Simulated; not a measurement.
NaN: band-structure calculation

- system: NaN (P6₃/mmc, 8 atoms in the cell)
- method: DFT PBE, scalar-relativistic, plane waves, PAW, no spin polarisation

The structure was made by a generator, so it may or may not be a known phase. Figures and captions count atoms from 1; the log counts them from 0 in places.

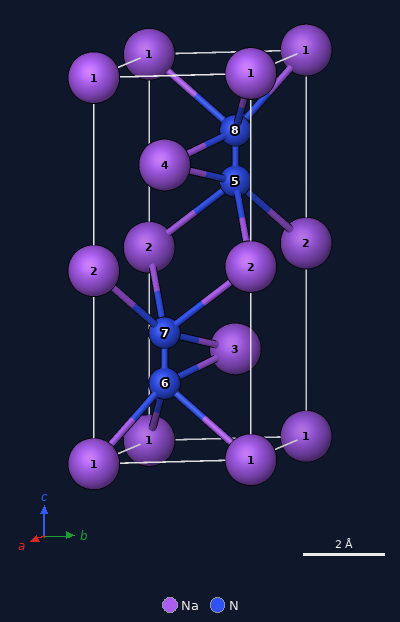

The structure as given in the input (ball-and-stick view of the cell of the calculation, seen slightly off an axis; atoms are numbered from 1 in the order of the input). An atom can appear more than once, as a periodic image.

**Input**
```yaml
crystal:
  lattice:
    - [3.9368520524, 0.0, 0.0]
    - [-1.9684260262, 3.4094138883, 0.0]
    - [0.0, 0.0, 9.6664867903]
  atoms:
    - { symbol: Na, position: [0.0, 0.0, 0.0] }
    - { symbol: Na, position: [0.0, 0.0, 0.5] }
    - { symbol: Na, position: [0.3333333333, 0.6666666667, 0.25] }
    - { symbol: Na, position: [0.6666666667, 0.3333333333, 0.75] }
    - { symbol: "N", position: [0.3333333333, 0.6666666667, 0.6844876737] }
    - { symbol: "N", position: [0.6666666667, 0.3333333333, 0.1844876737] }
    - { symbol: "N", position: [0.6666666667, 0.3333333333, 0.3155123263] }
    - { symbol: "N", position: [0.3333333333, 0.6666666667, 0.8155123263] }
basis:
  ecutwfc: 420
kpoints:
  mp_grid: { grid: [12, 12, 4] }
  band_path:
    path:
      - [[0.0, 0.0, 0.0], [0.5, 0.0, 0.0], [0.33333333, 0.33333333, 0.0], [0.0, 0.0, 0.0], [0.0, 0.0, 0.5], [0.5, 0.0, 0.5], [0.33333333, 0.33333333, 0.5], [0.0, 0.0, 0.5]]
      - [[0.5, 0.0, 0.5], [0.5, 0.0, 0.0]]
      - [[0.33333333, 0.33333333, 0.5], [0.33333333, 0.33333333, 0.0]]
    npoints: 14
hamiltonian:
  xc: pbe
scf:
  occupations: { method: gaussian, width: 0.1 }
  n_extra_bands: 20
output:
  forces: true
  stress: true
  eigenvalues: true
  populations: true
  dos: { projected: true, de: 0.02, nscf_kmesh: { grid: [15, 15, 5] } }
  bader: true
  write_density: true
  write_potential: true
  elf: true
  volumetric_format: npy
```

Launched with:
```bash
dft run input.yaml --threads 1 --pin off --max-ram 2560MiB --backend cpu --events-out ev --progress --plain --runs-dir out
```

**The program's output**
```
scf.n_extra_bands = 20 over 28 filled bands (N_el = 56.0): the run solves 48 bands
Engine: dft, x86_64-unknown-linux-gnu
Pseudopotentials: kind: paw
Pseudopotential: Na, paw, valence charge 9, recommended cutoff 420 eV (normal), Na.paw
Pseudopotential: N, paw, valence charge 5, recommended cutoff 420 eV (normal), N.paw
Functional definition: PBE
  parameter kappa = 0.804
  parameter beta = 0.06672455060314922
  exchange = pbe_x(kappa = kappa, mu = beta*pi^2/3)
  correlation = pbe_c(beta = beta)
Crystal: 8 atoms, lattice volume = 129.747 Å³
Basis set: ecut = 420 eV, 2553 PW (Γ), exchange–correlation on 54×54×144 points (8 copies of the dense FFT grid, shifted against one another)
Bands: 48, of which v1, the nominal top of the filled ones, is band 28 counted from 1 (27 counted from 0)
Symmetry: 24 space group operations
Space group: P63/mmc (ITA 194), of the structure as read, at distance tolerance 5.1e-5 Å
k-points: 57 of 576
Non-local potential: Na, projectors of the file, l = 0: 3, l = 1: 2, l = 2: 1
Non-local potential: N, projectors of the file, l = 0: 2, l = 1: 2, l = 2: 1
PAW form: soft (Blöchl's): semilocal exchange-correlation on the pseudo side does not see the compensation charge
PAW one-centre angular grid: Na, 110 points (default); XC on 64 Gauss nodes
PAW one-centre angular grid: N, 110 points (default); XC on 64 Gauss nodes
Initial density: superposition of atomic densities (neutral atoms: chi_scale 0, normalization atom), corrected by the library's trained network
Initial wavefunctions: pseudopotential atomic-orbital guess
Functional: x = pbe(κ = 0.804, μ = 0.2195149727645171), c = pbe(β = 0.06672455060314922)
SCF iter   1: F=—  HF=-7480.578910 eV  |F-HF|=—  |Δ(HF+E_count)|=         —  Δρ=7.76e-3  dr2=1.64e-1  ethr=1.77e-3  ⟨swp⟩=5.5  Hψ=11187  notcnv=0  defer=474
preconditioner: auto → LDOS  [metal: Δε(μ)=0.005 eV  Ē_g=13.314 eV  σ=0.100 eV  W_gap=0.03  n_scr=36 (ndim 8)  ℏωp=14.6 eV  f_vac=0.064  D(μ)=4.51/eV (n_scr^D=36)  β→1.0]
SCF iter   2: F=—  HF=-7480.536824 eV  |F-HF|=—  |Δ(HF+E_count)|=   4.21e-2  Δρ=3.63e-3  dr2=1.19e-2  ethr=2.93e-4  ⟨swp⟩=2.0  Hψ=4086  notcnv=0  defer=706
SCF iter   3: F=—  HF=-7480.536037 eV  |F-HF|=—  |Δ(HF+E_count)|=   7.87e-4  Δρ=1.50e-3  dr2=3.45e-3  ethr=2.13e-5  ⟨swp⟩=2.0  Hψ=3512  notcnv=0  defer=706
SCF iter   4: F=—  HF=-7480.535438 eV  |F-HF|=—  |Δ(HF+E_count)|=   5.99e-4  Δρ=5.55e-4  dr2=6.84e-4  ethr=6.16e-6  ⟨swp⟩=2.7  Hψ=3597  notcnv=0  defer=706
SCF iter   5: F=—  HF=-7480.535279 eV  |F-HF|=—  |Δ(HF+E_count)|=   1.59e-4  Δρ=1.09e-4  dr2=2.17e-5  ethr=1.22e-6  ⟨swp⟩=2.0  Hψ=2600  notcnv=0  defer=706
SCF iter   6: F=—  HF=-7480.534874 eV  |F-HF|=—  |Δ(HF+E_count)|=   4.05e-4  Δρ=1.52e-5  dr2=2.32e-7  ethr=3.87e-8  ⟨swp⟩=2.0  Hψ=3059  notcnv=0  defer=706
SCF iter   7: F=-7480.534874 eV  HF=-7480.534874 eV  |F-HF|=1.51e-8  |Δ(HF+E_count)|=   3.27e-7  Δρ=3.60e-6  dr2=1.92e-8  ethr=1.79e-10  ⟨swp⟩=17.6  Hψ=20506  notcnv=0
SCF 1 converged in 7 iterations: F = -7480.534874 eV  dr2 = 1.92e-8
  greatest PAW one-centre occupation: 0.999 electrons in one spin orbital (limit 2), on the Na atom at site 3 (counted from 0), in its partial waves of l = 0
NSCF: frozen V_eff on 129 k-points
NSCF: frozen V_eff on 81 k-points
SCF converged after 7 iterations
Free energy (F): -7480.534874 eV
Harris-Foulkes:  -7480.534874 eV  (|F-HF|=1.51e-8)
Internal energy: -7480.513937 eV  (E = F + TS)
E sigma→0 (E₀):  -7480.524406 eV
Entropy (-TS):   -0.020937 eV (-2.617 meV/atom)
Fermi energy:    5.102337 eV
--- Per-component energies (eV) ---
  E_band       = -942.989193
  E_kinetic    = 997.392577
  E_local      = -6285.553507  (includes V_loc(G=0)·N_el)
  E_nonlocal   = 646.666490
  E_hartree    = 2216.161226
  E_xc         = -392.861353
  E_vxc        = -500.899299  (∫ρ·V_xc dr)
  E_paw        = -1559.704734  (= ΣΔE_a)
  E_vpaw       = -232.917741  (= ΣTr[D̂ρ^β])
  E_aug_tail   = 0.000315  (compensation charges beyond the density's cutoff)
  E_ewald      = -3102.614951
  E_smearing   = -0.020937  (= −TS)
  E_closure    = 0.000000  (closes the sum)
  Σ components = -7480.534874   (vs F -7480.534874, Δ=0.00e0)
--- Forces (eV/Å), atoms counted from 1 ---
  atom   1  Na     0.00000000    -0.00000000     0.00000000
  atom   2  Na     0.00000000     0.00000000     0.00000000
  atom   3  Na     0.00000000    -0.00000000    -0.00000000
  atom   4  Na     0.00000000     0.00000000     0.00000000
  atom   5  N      0.00000000    -0.00000000     0.00211063
  atom   6  N      0.00000000     0.00000000     0.00211063
  atom   7  N     -0.00000000     0.00000000    -0.00211063
  atom   8  N      0.00000000    -0.00000000    -0.00211063
  max |Σ_I F_I| component: 1.30e-17 eV/Å
--- Stress (GPa, compression-positive) ---
        0.039700       0.000000       0.000000
        0.000000       0.039700       0.000000
        0.000000       0.000000       0.016747
  P = ⅓ Tr σ = 0.0320 GPa (0.320 kbar)
--- Band table (eV; the first three rows and the last of 57) ---
  k-point 0: bands = ["-48.2546", "-48.2546", "-47.5889", "-47.5889", "-20.1800", "-20.1799", "-20.1654", "-20.1654", "-20.1650", "-20.1650", "-19.5275", "-19.5261", "-19.5261", "-19.5257", "-19.5257", "-19.5229", "-16.2613", "-16.2484", "-5.6491", "-5.3589", "-1.6997", "-1.0799", "-1.0799", "-1.0557", "-1.0557", "-0.9424", "5.6622", "5.6622", "5.7776", "5.8129", "5.8129", "6.1716", "7.2185", "9.3939", "10.5166", "13.3187", "13.3187", "13.4468", "13.4468", "14.1652", "14.9941", "15.3770", "15.3770", "15.5145", "15.5145", "16.0744", "16.4127", "16.4127"]
  k-point 1: bands = ["-48.2546", "-48.2546", "-47.5889", "-47.5889", "-20.1800", "-20.1799", "-20.1653", "-20.1653", "-20.1651", "-20.1651", "-19.5268", "-19.5260", "-19.5260", "-19.5258", "-19.5258", "-19.5236", "-16.2594", "-16.2504", "-5.6109", "-5.4062", "-1.5907", "-1.0765", "-1.0765", "-1.0593", "-1.0593", "-1.0571", "5.6838", "5.6838", "5.7901", "5.7901", "5.8627", "6.1339", "7.3905", "8.7455", "11.2272", "13.3562", "13.3562", "13.3598", "13.4544", "13.4544", "15.2233", "15.2233", "15.3776", "15.3776", "15.8509", "16.3179", "16.8409", "16.8409"]
  k-point 2: bands = ["-48.2546", "-48.2546", "-47.5889", "-47.5889", "-20.1800", "-20.1800", "-20.1652", "-20.1652", "-20.1652", "-20.1652", "-19.5259", "-19.5259", "-19.5259", "-19.5259", "-19.5252", "-19.5252", "-16.2550", "-16.2550", "-5.5130", "-5.5130", "-1.3267", "-1.3267", "-1.0680", "-1.0680", "-1.0680", "-1.0680", "5.7365", "5.7365", "5.7365", "5.7365", "6.0214", "6.0214", "7.9236", "7.9236", "12.2891", "12.2891", "13.4282", "13.4282", "13.4282", "13.4282", "15.1836", "15.1836", "15.1836", "15.1836", "16.8663", "16.8663", "17.1300", "17.1300"]
  k-point 56: bands = ["-48.2540", "-48.2540", "-47.5877", "-47.5877", "-20.1792", "-20.1792", "-20.1766", "-20.1766", "-20.1751", "-20.1751", "-19.6488", "-19.6488", "-19.5456", "-19.5456", "-19.5196", "-19.5196", "-16.0250", "-16.0250", "-5.3162", "-5.3162", "-1.6162", "-1.6162", "-1.5711", "-1.5711", "-0.8399", "-0.8399", "4.6592", "4.6592", "4.7726", "4.7726", "8.4268", "8.4268", "8.8539", "8.8539", "10.2969", "10.2969", "11.9591", "11.9591", "13.4692", "13.4692", "14.2076", "14.2076", "15.7173", "15.7173", "17.1781", "17.1781", "17.4528", "17.4528"]
--- Löwdin populations: 8 sites ---
  site symbol       q [e]
     0     Na      8.4310
     1     Na      8.4310
     2     Na      8.2697
     3     Na      8.2697
     4      N      5.5488
     5      N      5.5488
     6      N      5.5488
     7      N      5.5488
  spilling = 0.007203 (of n_electrons = 56.000000)
--- Bader charges: 8 sites ---
  site symbol  charge [e]  shift [e]
     0     Na      0.7870     0.0000
     1     Na      0.7870     0.0000
     2     Na      0.8134     0.0010
     3     Na      0.8134     0.0010
     4      N     -0.8002     0.0005
     5      N     -0.8002     0.0005
     6      N     -0.8002     0.0005
     7      N     -0.8002     0.0005
  estimated error of the sums over rays = 4.2e-4 e
```

**File bader_charges.tsv**
```
# site	symbol	x_ang	y_ang	z_ang	partial_charge_e	electrons	volume_ang3	relative_density_drop	shared_charge_e	partial_wave_shift_e
# quadrature_error_electrons = 4.2e-4
0	Na	0.0000	0.0000	0.0000	0.78702	10.21298	12.11	-	0.78702	0.00001
1	Na	0.0000	0.0000	4.8332	0.78703	10.21297	12.11	-	0.78703	0.00001
2	Na	0.0000	2.2729	2.4166	0.81337	10.18663	9.12	-	0.81337	0.00099
3	Na	1.9684	1.1365	7.2499	0.81336	10.18664	9.12	-	0.81336	0.00099
4	N	0.0000	2.2729	6.6166	-0.80018	7.80018	21.82	-	-0.80018	0.00049
5	N	1.9684	1.1365	1.7833	-0.80018	7.80018	21.82	-	-0.80018	0.00049
6	N	1.9684	1.1365	3.0499	-0.80022	7.80022	21.82	-	-0.80022	0.00049
7	N	0.0000	2.2729	7.8831	-0.80020	7.80020	21.82	-	-0.80020	0.00049
```

**File populations.tsv**
```
# site	symbol	l	j	q
# orbitals = lowdin
# n_electrons = 56.000000
# spilling = 0.007203
0	Na	0_2S	-	1.987223
0	Na	0_3S	-	0.447072
0	Na	1_2P	-	5.996700
1	Na	0_2S	-	1.987223
1	Na	0_3S	-	0.447072
1	Na	1_2P	-	5.996700
2	Na	0_2S	-	1.986091
2	Na	0_3S	-	0.286348
2	Na	1_2P	-	5.997300
3	Na	0_2S	-	1.986091
3	Na	0_3S	-	0.286348
3	Na	1_2P	-	5.997300
4	N	0_2S	-	1.572886
4	N	1_2P	-	3.975902
5	N	0_2S	-	1.572886
5	N	1_2P	-	3.975902
6	N	0_2S	-	1.572886
6	N	1_2P	-	3.975902
7	N	0_2S	-	1.572886
7	N	1_2P	-	3.975902
```

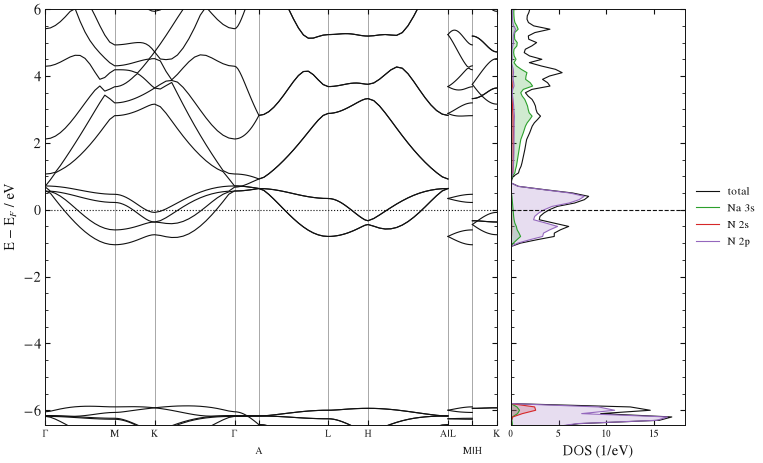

Band structure along Γ–M–K–Γ–A–L–H–A|L–M|H–K and density of states (projected on Löwdin-orthogonalised atomic shells), with energies from the Fermi level. Bands cross the Fermi level: a metal at this level of theory.

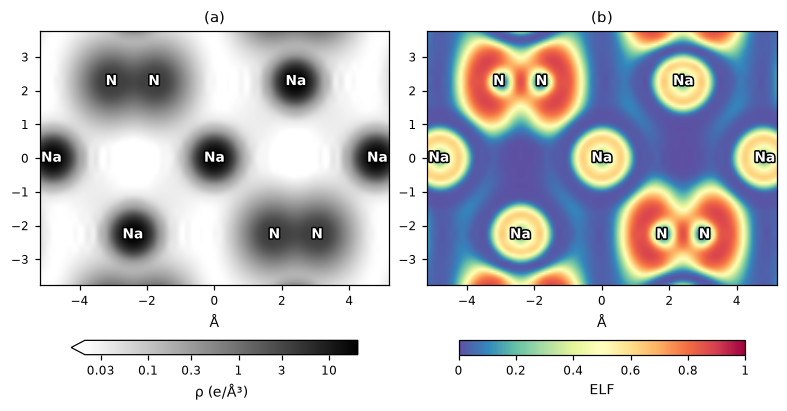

(a) valence electron density; (b) ELF on the (110) plane of the conventional cell. N–N (1.27 Å): the density is about 3 e/Å³ at the midpoint; the ELF peaks at about 0.85 between the atoms (inside overlapping PAW spheres, so only a guide); a double or triple bond. Away from the nuclei the density in this plane falls to 0.005 e/Å³ at its lowest. The strong features right at Na lie inside the PAW spheres (semicore, d or f shells) and say nothing about bonding. The fields are those of the smooth PAW valence density.

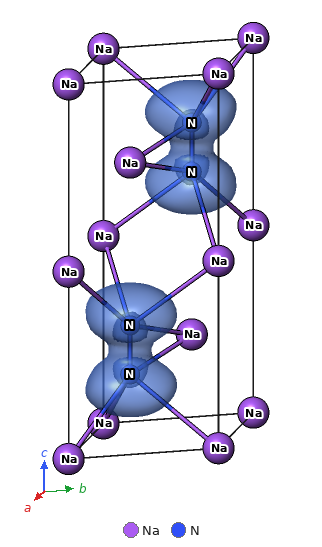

Isosurface of the ELF at 0.65 (blue), seen slightly off an axis. Only the valence region is drawn (cores and ρ < 0.01 e/Å³ removed). Sticks mark near contacts. The outline is the cell set on symmetry axes. The ELF exceeds this value in two regions between bonded N–N atoms (shared pairs), counted in one cell of 8 atoms. Profiles from the grid: N–N (1.27 Å): the ELF peaks at about 0.85 between the atoms (inside overlapping PAW spheres, so only a guide) (a multiple bond by its length, whose ELF region spreads away from the axis). Na–N (2.36 Å): the ELF is about 0.10 at the midpoint (a polar contact without a shared pair, in a metal).

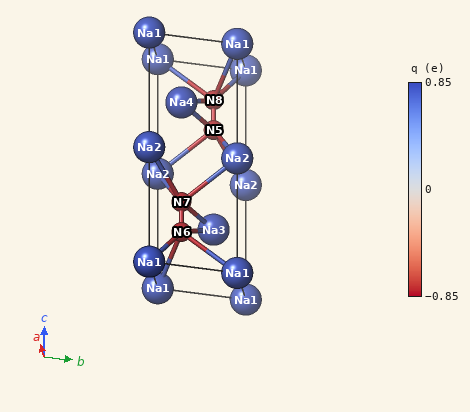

Bader charges, as the colour of each atom (ball-and-stick view of the cell of the calculation, seen at an oblique angle; atoms are numbered from 1 in the order of the input). By element: Na +0.79 to +0.81 and N −0.80 e.

**Key numbers**

```json
{"quantity": "outcome", "value": "converged"}
{"quantity": "space group (tolerance 0.01 Å)", "value": "P6₃/mmc (194)"}
{"quantity": "electrons treated", "value": "56"}
{"quantity": "free energy", "value": "−7480.5349 eV"}
{"quantity": "Fermi energy", "value": "5.102 eV"}
{"quantity": "gap on the k-point mesh", "value": "none (metallic)"}
{"quantity": "pressure", "value": "0.03 GPa"}
{"quantity": "largest force (length of the vector)", "value": "0.002 eV/Å"}
{"quantity": "hardware", "value": "1 thread of Intel Xeon @ 2.50GHz (Skylake/Cascade Lake), 189 GiB of memory available, shared host"}
{"quantity": "wall time", "value": "4 min"}
{"quantity": "peak memory", "value": "0.71 GiB"}
```
